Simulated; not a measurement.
# Vibrational modes of CSO

CSO, monoclinic, space group Cm (No. 8), a = 5.476 Å, b = 6.548 Å, c = 4.218 Å and β = 105.1°. The arrows show how the atoms move in three of the vibrations at the zone centre; half a period later all arrows turn round. Modes computed with PBEsol by linear response (a plane-wave cutoff of 420 eV and 6 × 6 × 6 k-points), at the computed lattice constants.

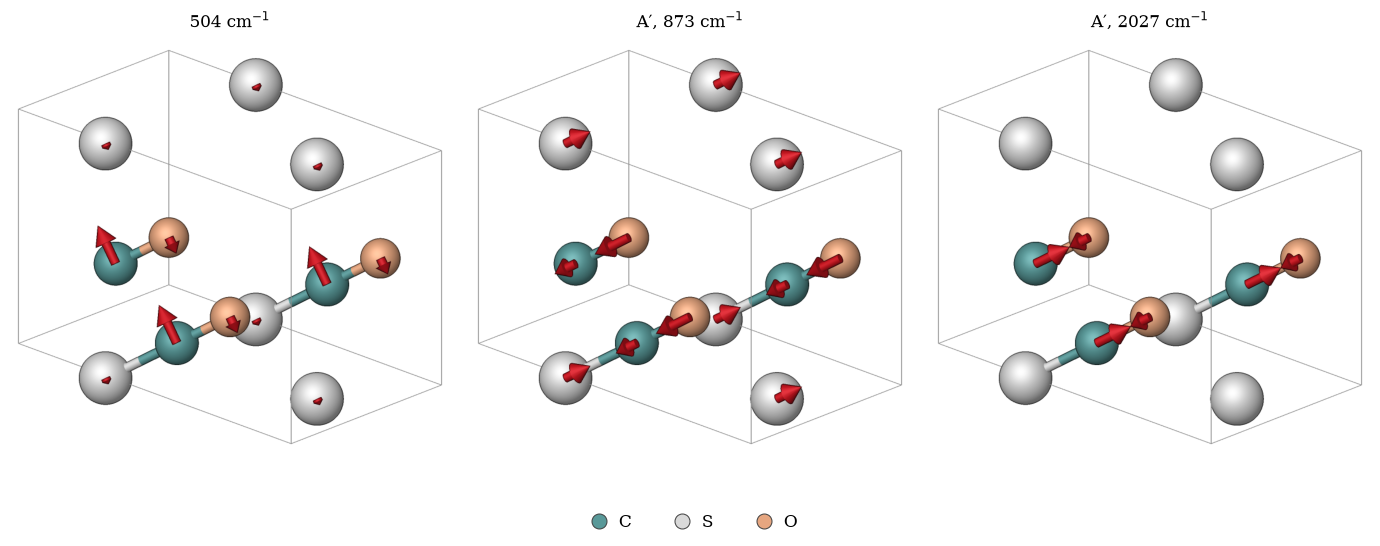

- The mode at 504 cm⁻¹: C has 76 % of the kinetic energy.
- The A′ mode at 873 cm⁻¹: S has 45 % of the kinetic energy.
- The A′ mode at 2027 cm⁻¹: C has 68 % of the kinetic energy. It absorbs infrared light.
- The electric field that a polar vibration sets up near the zone centre splits off a longitudinal mode at a higher frequency, which isn't drawn here.

The run says nothing on whether this crystal structure is the stable one.

Run time: 44 s on 2 threads of Intel Xeon Platinum 8488C (Sapphire Rapids), shared host (DFPT phonons, PBEsol, CSO, 3 atoms, k-mesh 6×6×6, cutoff 420 eV).
